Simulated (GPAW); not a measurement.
# Near-edge structure at the Ge K edge of Mg2Ge (Fm-3m)

Aim: the near-edge shape at the Ge K edge of Mg2Ge (Fm-3m), and what the core hole does to it.

Main program and level: GPAW 26.7.0; X-ray absorption from dipole matrix elements to empty bands, plane-wave PAW revPBE.

The database entry behind the starting cell differs from later determinations by our own check (0.1 to 0.3 % short, probably kX units), so it need not match the best structure at ambient conditions.

## (1) The starting structure

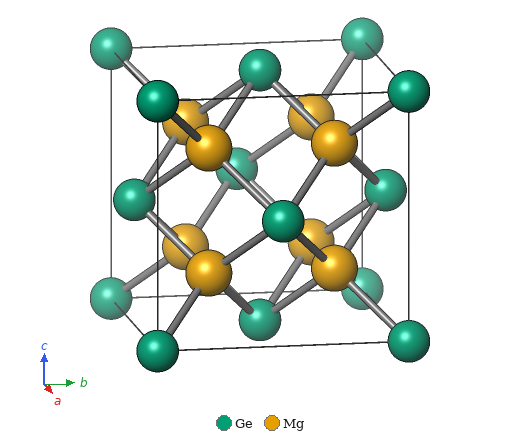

Start, viewed slightly off an axis; germanium teal, magnesium orange. This picture shows the conventional cell, with its axes. Some periodic images of atoms are drawn too.

As a file:

```cif
data_structure
_symmetry_space_group_name_H-M 'P 1'
_symmetry_Int_Tables_number 1
_cell_length_a 4.5099
_cell_length_b 4.5099
_cell_length_c 4.5099
_cell_angle_alpha 60.000
_cell_angle_beta 60.000
_cell_angle_gamma 60.000
_cell_volume 64.86
loop_
_atom_site_label
_atom_site_type_symbol
_atom_site_fract_x
_atom_site_fract_y
_atom_site_fract_z
_atom_site_occupancy
Ge1 Ge 0.00000 0.00000 0.00000 1
Mg2 Mg 0.75000 0.75000 0.75000 1
Mg3 Mg 0.25000 0.25000 0.25000 1
```

## (2) Ground state of the crystal

A plain self-consistent run shows whether there is a gap, which decides the set-up of the core-hole run.

scf.py reads:

```python
import numpy as np
from ase import Atoms
from ase.parallel import parprint, paropen
from gpaw import GPAW, PW, FermiDirac, Mixer, MixerDif, setup_paths
from gpaw.test import gen
setup_paths.insert(0, '.')
gen('Ge', name='nch1s', xcname='revPBE', corehole=(1, 0, 0), write_xml=True)
from gpaw.mpi import world
world.barrier()

atoms = Atoms('GeMg2',
    cell=[[0, 3.189, 3.189],
     [3.189, 0, 3.189],
     [3.189, 3.189, 0]],
    scaled_positions=[[0, 0, 0],
     [0.75, 0.75, 0.75],
     [0.25, 0.25, 0.25]],
    pbc=True)
atoms.calc = calc = GPAW(legacy_gpaw=True, mode=PW(430), xc='revPBE', setups={0: 'nch1s'},
    kpts={'size': (7, 7, 7), 'gamma': True}, occupations=FermiDirac(0.05),
    charge=0, mixer=Mixer(0.1, 5, 50), maxiter=150,
    convergence={'density': 0.0001}, txt='scf.txt')
energy = atoms.get_potential_energy() + calc.get_reference_energy()
ef = calc.get_fermi_level()
out = dict(energy=energy, fermi=ef, forces=atoms.get_forces().tolist())
parprint(f'all-electron energy {energy:.4f} eV, Fermi level {ef:.4f} eV')
ev = np.array([[calc.get_eigenvalues(k, s) for k in range(len(calc.get_ibz_k_points()))] for s in range(calc.get_number_of_spins())])
out['homo'], out['lumo'], out['counts'] = ev[ev < ef].max(), ev[ev > ef].min(), sorted(set((ev < ef).sum((0, 2)).tolist()))
out['filled'] = (ev[:, 0] < ef).sum(1).tolist()
import json
with paropen('out.json', 'w') as f:
    json.dump(out, f)
```

Started as:

```console
OMP_NUM_THREADS=1 mpirun -n 4 gpaw python scf.py
```

Numbers of over 12 decimals in the logs are rounded to 6 here.

Output:

```text
Input parameters:
  convergence: {density: 0.0001}
  kpts: {gamma: True,
         size: (7, 7, 7)}
  maxiter: 150
  mixer: {backend: pulay,
          beta: 0.1,
          method: separate,
          nmaxold: 5,
          weight: 50}
  mode: {ecut: 430.0,
         name: pw}
  occupations: {fixmagmom: False,
                name: fermi-dirac,
                width: 0.05}
  setups: {0: nch1s}
  xc: revPBE

Initialize ...

[... PAW data sets ...]

Reference energy: -68005.687256  # eV

Spin-paired calculation

[... convergence settings ...]
Symmetries present (total): 48
  [... symmetry matrices ...]

343 k-points: 7 x 7 x 7 Monkhorst-Pack grid
20 k-points in the irreducible part of the Brillouin zone
       k-points in crystal coordinates                weights
   0:     0.00000000    0.00000000    0.00000000          1/343
   1:     0.14285714    0.14285714    0.00000000          6/343
   2:     0.14285714    0.14285714    0.14285714          8/343
   3:     0.28571429    0.14285714    0.14285714         12/343
   4:     0.28571429    0.28571429    0.00000000          6/343
   5:     0.28571429    0.28571429    0.14285714         24/343
   6:     0.28571429    0.28571429    0.28571429          8/343
   7:     0.42857143   -0.28571429   -0.28571429         12/343
   8:     0.42857143    0.28571429   -0.42857143         48/343
   9:     0.42857143    0.28571429   -0.28571429         24/343
          ...
  19:     0.42857143    0.42857143    0.42857143          8/343

Wave functions: Plane wave expansion
  Cutoff energy: 430.000 eV
  Number of coefficients (min, max): 1298, 1363
  Pulay-stress correction: 0.000000 eV/Ang^3 (de/decut=0.000000)
  Using FFTW library
  Wavefunction extrapolation:
    Improved wavefunction reuse through dual PAW basis

Occupation numbers: Fermi-Dirac:
  width: 0.0500  # eV

Eigensolver
   Davidson(niter=2)

Densities:
  Coarse grid: 24*24*24 grid
  Fine grid: 48*48*48 grid
  Total Charge: 0.000000

Density mixing:
  Method: separate
  Backend: pulay
  Linear mixing parameter: 0.1
  old densities: 5
  Width of damping distribution: 1.1
  Damping of long wavelength oscillations: 50

[... Hamiltonian set-up ...]
Number of atoms: 3
Number of atomic orbitals: 20
Number of bands in calculation: 19
Number of valence electrons: 24
Bands to converge: occupied

... initialized

Initializing position-dependent things.

Density initialized from atomic densities
Creating initial wave functions:
  19 bands from LCAO basis set

                      Mg

            Mg

       Ge

Atomic positions and initial magnetic moments

Positions:
   0 Ge     0.000000    0.000000    0.000000    ( 0.0000,  0.0000,  0.0000)
   1 Mg     4.783500    4.783500    4.783500    ( 0.0000,  0.0000,  0.0000)
   2 Mg     1.594500    1.594500    1.594500    ( 0.0000,  0.0000,  0.0000)

Unit cell:
           periodic     x           y           z      points  spacing
  1. axis:    yes    0.000000    3.189000    3.189000    24     0.1534
  2. axis:    yes    3.189000    0.000000    3.189000    24     0.1534
  3. axis:    yes    3.189000    3.189000    0.000000    24     0.1534

  Lengths:   4.509927   4.509927   4.509927
  Angles:   60.000000  60.000000  60.000000

Effective grid spacing dv^(1/3) = 0.1674

iter:   1    -8.076613
iter:   2    -7.996513   -0.54  -1.16
iter:   3    -7.832005   -0.88  -1.23
iter:   4    -7.843574   -1.44  -1.66
iter:   5    -7.844715   -1.92  -1.88
iter:   6    -7.844675c  -2.33  -2.74
iter:   7    -7.844439c  -3.95  -2.83
iter:   8    -7.844331c  -4.74  -3.02
iter:   9    -7.844344c  -5.26  -3.43
iter:  10    -7.844336c  -5.83  -4.13c
iter:  11    -7.844337c  -6.98  -4.32c
iter:  12    -7.844337c  -7.69c -4.75c

Converged after 12 iterations.

Dipole moment: (-0.000000, -0.000000, -0.000000) |e|*Ang

Energy contributions relative to reference atoms: (reference = -68005.687256)

Kinetic:        +12.817846
Potential:       -8.269812
External:        +0.000000
XC:             -12.375683
Entropy (-ST):   -0.000696
Local:           -0.016340
SIC:             +0.000000
--------------------------
Free energy:     -7.844685
Extrapolated:    -7.844337

Showing only first 2 kpts
 Kpt  Band  Eigenvalues  Occupancy
  0    10      4.62556    1.84992
  0    11      4.62556    1.84992
  0    12      5.78319    0.00000
  0    13      7.46014    0.00000

  1    10      3.99611    2.00000
  1    11      3.99611    2.00000
  1    12      6.78652    0.00000
  1    13      7.17279    0.00000

Fermi level: 4.75114

Gap: 0.281 eV
Transition (v -> c):
  (s=0, k=0, n=11, [0.00, 0.00, 0.00]) -> (s=0, k=16, n=12, [0.43, 0.43, 0.00])
Direct/indirect transitions are different
Direct gap: 1.158 eV
Transition at: (s=0, k=0, n=11, [0.00, 0.00, 0.00])

Forces in eV/Ang:
  0 Ge    0.00000    0.00000    0.00000
  1 Mg    0.00000    0.00000   -0.00000
  2 Mg    0.00000   -0.00000    0.00000
Scalar-relativistic atomic revPBE calculation for Ge (Germanium, Z=32)
Core hole in 1s state (1s occupation: 2.0)
600 radial gridpoints.
|------------------------------------------------|
|------------------------------------------------|
[... the atom generator's iteration count ...]

Energy contributions:
-------------------------
Kinetic:    +2135.659961
XC:           -79.653144
Potential:  -4154.467007
-------------------------
Total:      -2098.460189

state      eigenvalue         ekin         rmax
-----------------------------------------------
1s^2.0 :  -402.605542   516.684859        0.031
2s^2.0 :   -50.396227    99.344185        0.176
2p^6.0 :   -44.049680    96.679122        0.141
3s^2.0 :    -6.191440    22.624313        0.542
3p^6.0 :    -4.249405    20.210482        0.543
3d^10.0:    -1.075354    14.953873        0.504
4s^2.0 :    -0.428582     2.432540        1.748
4p^2.0 :    -0.141558     1.305908        2.220
-----------------------------------------------
(units: Bohr and Hartree)

Generating PAW setup
Kinetic energy of the core from tauc = 2151.615079
Cutoffs:
rc(s)=1.900
rc(p)=1.900
rc(d)=1.900
rc(vbar)=1.710
rc(comp)=1.900
rc(nct)=1.900

Kinetic energy of the core states: 2128.183064
Charge: 0.0
Core electrons: 28.0
Valence electrons: 4.0
Pseudo-core charge: 2.323323
Shape function alpha=2.770
Pseudo-electron charge 6.553567
state    eigenvalue         norm
--------------------------------
4s(2) :    -0.428582     1.105321
*s    :     0.571418
4p(2) :    -0.141558     1.009801
*p    :     0.858442
*d    :     0.000000
--------------------------------

Diagonalizing with gridspacing h=0.050

state   all-electron     PAW
-------------------------------
4s:      -0.428582    -0.428855
4p:      -0.141558    -0.141741
*d:                    0.029137
*f:                    0.064482
-------------------------------
all-electron energy -68013.5316 eV, Fermi level 4.7511 eV
```

Elapsed: 5.2 s, on 4 MPI ranks of Arm Neoverse V2, shared host; peak memory 0.18 GiB.

The mesh shows a gap of only 0.28 eV, so the system is treated as a metal and the core electron is put at the Fermi level (neutral cell).

## (3) Spectrum without a core hole, Ge atom 1

This cheap baseline ignores the attraction of the hole: it shows the absorber's empty states as they are in the ground state. The data set with a hole of occupation 0 only carries the core orbital.

The absorber has 8 Mg at 2.76 Å (cubic, site symmetry m-3m).

xas.py reads:

```python
import numpy as np
from ase import Atoms
from ase.parallel import parprint, paropen
from gpaw import GPAW, PW, FermiDirac, Mixer, MixerDif, setup_paths
from gpaw.test import gen
setup_paths.insert(0, '.')
gen('Ge', name='nch1s', xcname='revPBE', corehole=(1, 0, 0), write_xml=True)
from gpaw.mpi import world
world.barrier()

atoms = Atoms('GeMg2',
    cell=[[0, 3.189, 3.189],
     [3.189, 0, 3.189],
     [3.189, 3.189, 0]],
    scaled_positions=[[0, 0, 0],
     [0.75, 0.75, 0.75],
     [0.25, 0.25, 0.25]],
    pbc=True)
atoms.calc = calc = GPAW(legacy_gpaw=True, mode=PW(430), xc='revPBE', setups={0: 'nch1s'},
    kpts={'size': (9, 9, 9), 'gamma': True}, occupations=FermiDirac(0.1),
    charge=0, mixer=Mixer(0.1, 5, 50), maxiter=150,
    convergence={'density': 0.0001}, txt='scf.txt')
energy = atoms.get_potential_energy() + calc.get_reference_energy()
ef = calc.get_fermi_level()
out = dict(energy=energy, fermi=ef, forces=atoms.get_forces().tolist())
parprint(f'all-electron energy {energy:.4f} eV, Fermi level {ef:.4f} eV')
ev = np.array([[calc.get_eigenvalues(k, s) for k in range(len(calc.get_ibz_k_points()))] for s in range(calc.get_number_of_spins())])
out['homo'], out['lumo'], out['counts'] = ev[ev < ef].max(), ev[ev > ef].min(), sorted(set((ev < ef).sum((0, 2)).tolist()))
out['filled'] = (ev[:, 0] < ef).sum(1).tolist()

from ase.units import Ha
from gpaw.xas import dipole_matrix_elements
nb = int(calc.get_number_of_electrons() / 2) + 42
top, nb = nb, nb + 8 + nb // 12
nscf = calc.fixed_density(kpts={'size': (7, 7, 7), 'gamma': True}, nbands=nb,
    convergence={'bands': top, 'eigenstates': 1e-5}, maxiter=60, txt='nscf.txt')
cell = atoms.cell.array
ops = [cell.T @ U.T @ np.linalg.inv(cell.T) for U in nscf.wfs.kd.symmetry.op_scc]
E = np.arange(-25, 34, 0.1)
fwhm = np.interp(E, [4, 25], [1.96, 3.5])
Y, X, zero, highest = 0, 0, 1e9, 1e9
for spin in range(nscf.get_number_of_spins()):
    wfs = nscf.wfs
    A = dipole_matrix_elements(wfs.setups[0])
    eps = np.zeros((wfs.kd.nibzkpts, nb))
    d = np.zeros((3, A.shape[1], wfs.kd.nibzkpts, nb), complex)
    for kpt in wfs.kpt_u:
        if kpt.s == spin and 0 in kpt.P_ani:
            eps[kpt.k] = kpt.eps_n * Ha
            d[:, :, kpt.k] = (kpt.weight * wfs.nspins / 2) ** 0.5 * np.inner(A, kpt.P_ani[0])
    world.sum(eps)
    world.sum(d)
    T = np.einsum('amkn,bmkn->abkn', d, d.conj()).real
    T = sum(np.einsum('ai,ijkn,bj->abkn', R, T, R) for R in ops) / len(ops)
    empty = eps > ef
    zero, highest = min(zero, eps[empty].min()), min(highest, eps[:, top - 1].min())
    lines = [(eps, T, empty)] if spin == 0 else lines + [(eps, T, empty)]
for eps, T, empty in lines:
    f = np.einsum('aakn->akn', T).reshape(3, -1)
    x = eps.ravel() - zero
    w = np.interp(x, E, fwhm) / 2.35482
    g = np.exp(-0.5 * ((E[:, None] - x) / w) ** 2) / (w * (2 * np.pi) ** 0.5)
    Y = Y + (f * empty.ravel()) @ g.T
    X = X + (f * ~empty.ravel()) @ g.T
out.update(E=E.round(2).tolist(), xas=Y.tolist(), xes=X.tolist(), zero=zero, valid=highest - zero, nk=len(eps), nb=nb)
for i in range(0, len(E), 10):
    parprint(f'{E[i]:7.2f}', *(f'{v:10.3e}' for v in Y[:, i]))
import json
with paropen('out.json', 'w') as f:
    json.dump(out, f)
```

Started as:

```console
OMP_NUM_THREADS=1 mpirun -n 4 gpaw python xas.py
```

Output:

```text
Input parameters:
  convergence: {density: 0.0001}
  kpts: {gamma: True,
         size: (9, 9, 9)}
  maxiter: 150
  mixer: {backend: pulay,
          beta: 0.1,
          method: separate,
          nmaxold: 5,
          weight: 50}
  mode: {ecut: 430.0,
         name: pw}
  occupations: {fixmagmom: False,
                name: fermi-dirac,
                width: 0.1}
  setups: {0: nch1s}
  xc: revPBE

Initialize ...

[...]
*p    :     0.858442
*d    :     0.000000
--------------------------------

Diagonalizing with gridspacing h=0.050

state   all-electron     PAW
-------------------------------
4s:      -0.428582    -0.428855
4p:      -0.141558    -0.141741
*d:                    0.029137
*f:                    0.064482
-------------------------------
all-electron energy -68013.5394 eV, Fermi level 4.7604 eV
[...]
32.00  8.710e-08  8.710e-08  8.710e-08
  33.00  8.524e-08  8.524e-08  8.524e-08
[key lines of the parts left out:]
Converged after 12 iterations.
Dipole moment: (-0.000000, -0.000000, -0.000000) |e|*Ang
Free energy:     -7.854960
Fermi level: 4.76041
```

Wall time 12 s (4 MPI ranks); peak memory 0.21 GiB.

The Ge K spectrum, Ge atom 1, no core hole (energy from the lowest empty level; intensity scaled to a mean of 1 over the first 20 eV):

```
E (eV)  intensity
  -2.0       0.00
  -0.5       0.01
   1.0       0.25
   2.5       0.70
   4.0       0.99
   5.5       1.14
   7.0       1.39
   8.5       1.00
  10.0       0.80
  11.5       0.96
  13.0       1.05
  14.5       1.05
  16.0       1.13
  17.5       1.26
  19.0       1.33
  20.5       1.40
  22.0       1.02
  23.5       0.68
  25.0       0.63
  26.5       0.60
  28.0       0.64
  29.5       0.72
```

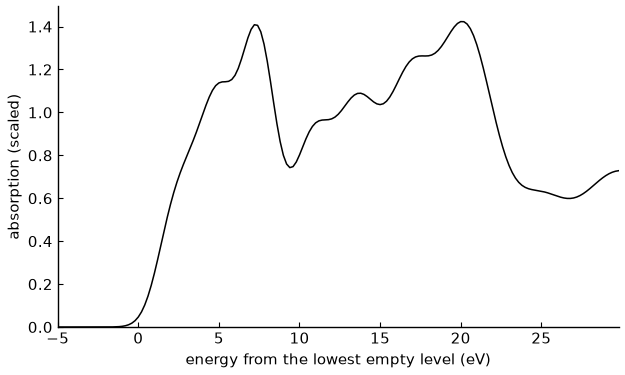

The Ge K edge, Ge atom 1, no core hole: main maxima at 7.2, 13.8 and 20.0 eV.

Main maxima below 29 eV (height): 7.2 eV (1.41), 13.8 eV (1.09) and 20.0 eV (1.42). A K edge sees empty p states on the absorber.

The same matrix elements for filled bands give the Ge K emission of Ge atom 1 (ground-state approximation; energy from the lowest empty level, largest value 1):

```
E (eV)  emission
 -24.0      0.00
 -22.5      0.00
 -21.0      0.00
 -19.5      0.00
 -18.0      0.00
 -16.5      0.00
 -15.0      0.00
 -13.5      0.00
 -12.0      0.00
 -10.5      0.00
  -9.0      0.00
  -7.5      0.00
  -6.0      0.06
  -4.5      0.42
  -3.0      0.74
  -1.5      0.97
   0.0      0.30
   1.5      0.01
   3.0      0.00
```

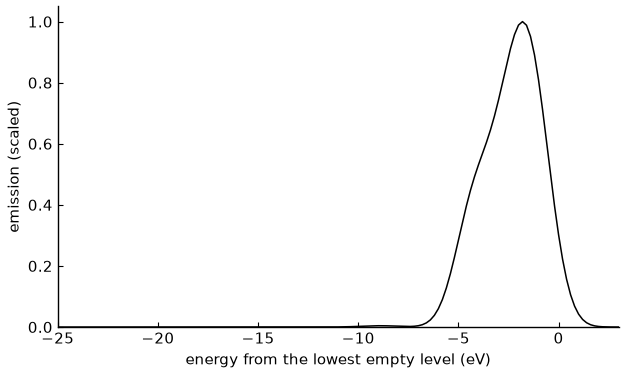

X-ray emission from the filled bands.

Emission maxima: -1.8 eV (1.00).

## (4) Reference energy of the supercell

The photon energy needs a difference of total energies, so the cell and mesh of the coming hole run are first run without a hole.

Edit scf.py of step 2 so:

```diff
@@ -10,12 +10,27 @@
 
-atoms = Atoms('GeMg2',
-    cell=[[0, 3.189, 3.189],
-     [3.189, 0, 3.189],
-     [3.189, 3.189, 0]],
+atoms = Atoms('Ge6Mg12',
+    cell=[[3.189, 6.378, 3.189],
+     [6.378, -3.189, -3.189],
+     [3.189, 3.189, -6.378]],
     scaled_positions=[[0, 0, 0],
-     [0.75, 0.75, 0.75],
-     [0.25, 0.25, 0.25]],
+     [0.5, 0.16666667, 0.16666667],
+     [0, 0.33333333, 0.33333333],
+     [0.5, 0.5, 0.5],
+     [0, 0.66666667, 0.66666667],
+     [0.5, 0.83333333, 0.83333333],
+     [0.125, 0.375, 0.625],
+     [0.625, 0.54166667, 0.79166667],
+     [0.125, 0.70833333, 0.95833333],
+     [0.625, 0.875, 0.125],
+     [0.125, 0.04166667, 0.29166667],
+     [0.625, 0.20833333, 0.45833333],
+     [0.375, 0.125, 0.875],
+     [0.875, 0.29166667, 0.04166667],
+     [0.375, 0.45833333, 0.20833333],
+     [0.875, 0.625, 0.375],
+     [0.375, 0.79166667, 0.54166667],
+     [0.875, 0.95833333, 0.70833333]],
     pbc=True)
 atoms.calc = calc = GPAW(legacy_gpaw=True, mode=PW(430), xc='revPBE', setups={0: 'nch1s'},
-    kpts={'size': (7, 7, 7), 'gamma': True}, occupations=FermiDirac(0.05),
+    kpts={'size': (4, 4, 4), 'gamma': True}, occupations=FermiDirac(0.1),
     charge=0, mixer=Mixer(0.1, 5, 50), maxiter=150,
```

Started as:

```console
OMP_NUM_THREADS=1 mpirun -n 4 gpaw python scf.py
```

Output:

```text
Input parameters:
  convergence: {density: 0.0001}
  kpts: {gamma: True,
         size: (4, 4, 4)}
  maxiter: 150
  mixer: {backend: pulay,
          beta: 0.1,
          method: separate,
          nmaxold: 5,
          weight: 50}
  mode: {ecut: 430.0,
         name: pw}
  occupations: {fixmagmom: False,
                name: fermi-dirac,
                width: 0.1}
  setups: {0: nch1s}
  xc: revPBE

Initialize ...

[...]
4s(2) :    -0.428582     1.105321
*s    :     0.571418
4p(2) :    -0.141558     1.009801
*p    :     0.858442
*d    :     0.000000
--------------------------------

Diagonalizing with gridspacing h=0.050

state   all-electron     PAW
-------------------------------
4s:      -0.428582    -0.428855
4p:      -0.141558    -0.141741
*d:                    0.029137
*f:                    0.064482
-------------------------------
all-electron energy -408081.2355 eV, Fermi level 4.7458 eV
[key lines of the parts left out:]
Converged after 18 iterations.
Dipole moment: (0.000000, -0.000000, 0.000000) |e|*Ang
Free energy:    -47.130584
Fermi level: 4.74584
```

It took 2.3 min on 4 MPI ranks; peak memory 0.44 GiB.

Reference energy: -408081.236 eV with the cores included.

[end of part 1 of 3]

[Banner, clock and machine lines of the logs are left out without a mark of their own.]

[Logs are printed without paths, hosts, clocks, repeated set-up lines and the standing remarks that a program may print on its own settings, such as how far it seeks lower states.]

[Hosts, paths, dates, database ids (printed as entryN), source tags and the programs' standing remarks are cut or masked in the printed files.]

[Lists of maxima count a maximum above −3 eV only where it reaches 4 % of the highest in the window and stands out from its surroundings by 2 % of it (1.5 % where it reaches 55 %); shoulders and weaker maxima are passed over, and of the rest the first, up to two pre-edge ones and the few strongest are named.]
